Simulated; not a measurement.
# Cr on the B site in BP: how the atoms around it move

Cr on the B site in BP, a crystal with space group F4̄3m: charge state −1, in a supercell of 54 atoms whose total spin moment was set to 4 μB. The atoms were relaxed with r²SCAN.

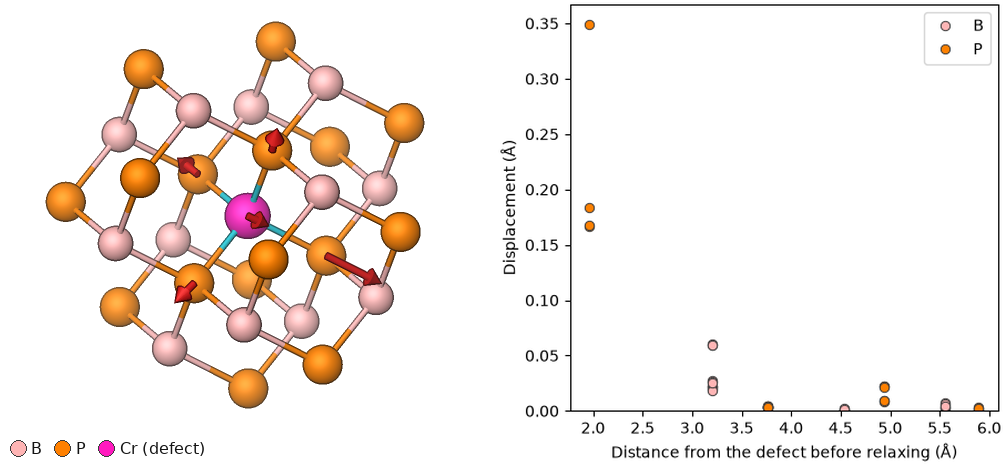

Left: the surroundings of the defect before relaxing, with arrows 4 times as long as the displacements. Right: how far each other atom moves.

The nearest neighbours of the Cr atom are four P. Their distance from it grows from 1.96 to 2.18 Å on average. Cr itself leaves the site's centre by 0.14 Å. The largest displacement of another atom is 0.35 Å; beyond 4.8 Å, half the shortest distance between a defect and its periodic image, no atom moves by more than 0.03 Å.

The run (relaxation of atoms, r2SCAN, spin-polarised, CrB26P27, 54 atoms, charge -1, k-mesh 2×2×2, cutoff 500 eV) took 11 min on 4 threads of Intel Xeon Platinum 8375C at 2.90GHz (Ice Lake), shared host.
